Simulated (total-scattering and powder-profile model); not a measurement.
# Ripples and resolution in the pair distribution function of LiMnF₄

LiMnF₄ in the orthorhombic space group Cmcm, with a = 5.916 Å, b = 8.167 Å and c = 6.431 Å (computed by DFT). G(r) was computed from the structure for X-rays, with the data cut at Q = 8, 16 and 25 Å⁻¹.

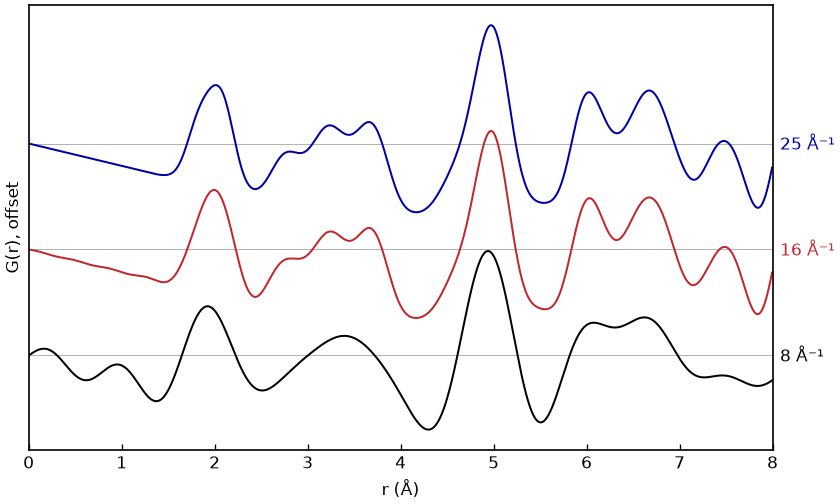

Two distances can be told apart only if they differ by about π/Q_max, which is 0.39 Å at 8 Å⁻¹ and 0.13 Å at 25 Å⁻¹. Thermal motion sets another limit: the pairs at the first distance alone give a peak about 0.31 Å wide, however far the data go. The cut also leaves ripples around every peak, with a period of about 2π/Q_max, 0.79 Å in the lowest curve. They are no distances, though they look like small peaks. Whether LiMnF₄ takes this structure at room conditions isn't tested here.
